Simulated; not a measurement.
# Reflectivity of InPd

InPd, cubic, space group Pm3̄m (No. 221); a = 3.272 Å. The program computed the response with r²SCAN, from independent transitions between the bands, on a mesh of 12 × 12 × 12 k-points. The carriers enter as a Drude term with a damping of 0.05 eV, which is set by hand.

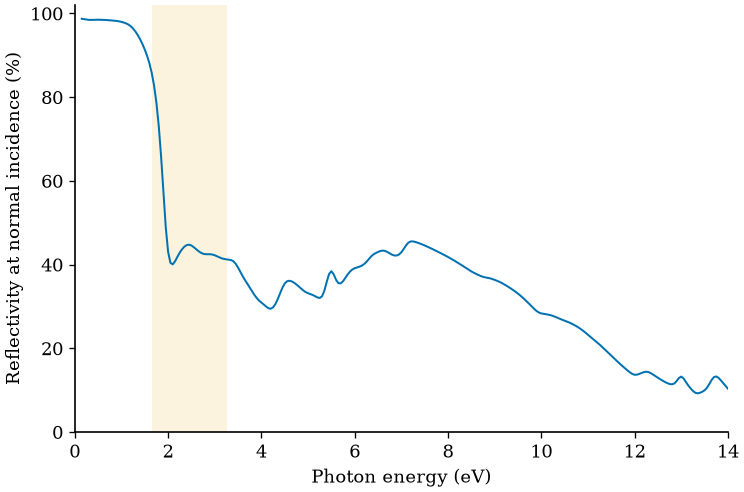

At 0.5 eV the metal reflects 98 % of the light. Within the visible range (shaded) the value runs between 40 and 86 %. Reflectivity falls under one half at 1.9 eV. The carriers alone would have a plasma energy of 8.0 eV; transitions between bands shape the curve as well.

Local fields are left out. Spin–orbit coupling, sizeable for In, isn't included.

The run (SCF and optical response, r2SCAN, InPd, 2 atoms, k-mesh 10×10×10, cutoff 500 eV, dense mesh 12×12×12) took 33 s on 4 threads of Intel Xeon at 2.50GHz (Skylake/Cascade Lake), shared host.
